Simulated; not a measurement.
# The crystal structure of K₄Br₂O

K₄Br₂O (space group I4/mmm, No. 139), with a = 5.142 Å and c = 16.510 Å. The picture shows the structure after relaxing cell and atoms with r²SCAN.

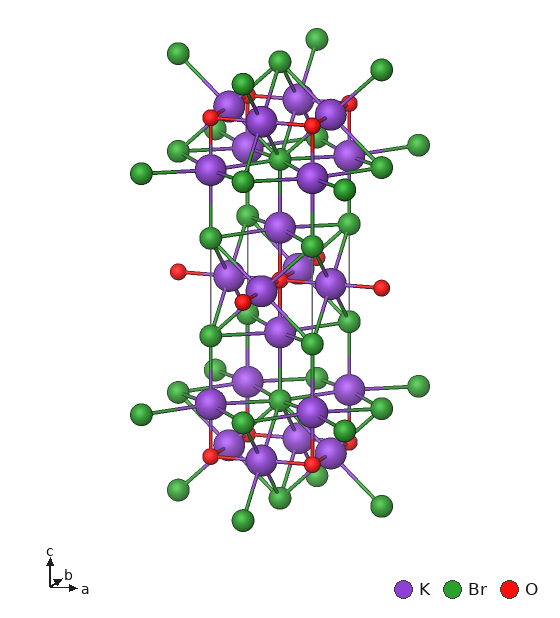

Atoms beyond the cell are drawn where they complete the neighbours of those inside.

**To which atoms is Br bound?** To nine K.

**And seen from O: to which atoms is it bound?** To six K.

The run says nothing on whether this crystal structure is the stable one.

Measured cost: 2.4 min on 1 thread of Arm Neoverse N1, shared host (cell relaxation, r2SCAN, K4Br2O, 7 atoms, k-mesh 7×7×7, cutoff 500 eV).
